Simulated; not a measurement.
# How much light does one layer of Bi₂TeS₂ absorb?

A sheet of Bi₂TeS₂, a = 4.191 Å in the plane. Its cell was built from a single layer of Bi₂TeSe₂, with all Se replaced by S. The program computed the response with PBE, from independent transitions between the bands, on a mesh of 12 × 12 × 1 k-points, with Gaussian lines of 0.25 eV full width. The curve is for a free sheet in a vacuum, with light falling on it at a right angle.

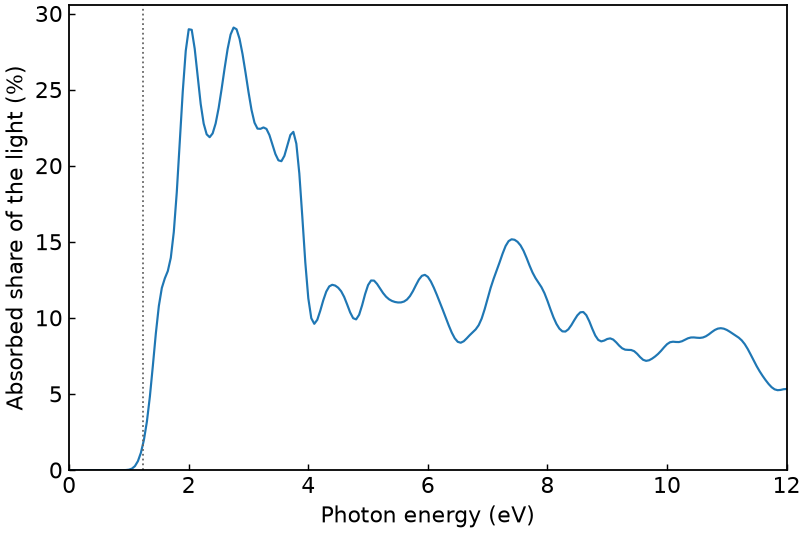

The dotted line marks the smallest vertical gap on the mesh, 1.23 eV. In the range drawn absorption is strongest at 2.8 eV, where the sheet takes up 29.1 % of the light. The first maximum lies at 2.0 eV with 29.1 %.

The attraction between electron and hole, which binds excitons especially strongly in sheets, is left out. Local fields are left out too. Two errors of the gap work against each other: PBE as a rule makes it too small, and leaving out spin–orbit coupling, which is sizeable for Bi and Te, as a rule makes it too large. Whether the sheet is stable in this form isn't tested.

Cost of the run (SCF and optical response, PBE, Bi2TeS2, 5 atoms, k-mesh 7×7×1, cutoff 420 eV, dense mesh 12×12×1): 33 s of wall time on 4 threads of Intel Xeon Platinum 8488C (Sapphire Rapids), shared host.
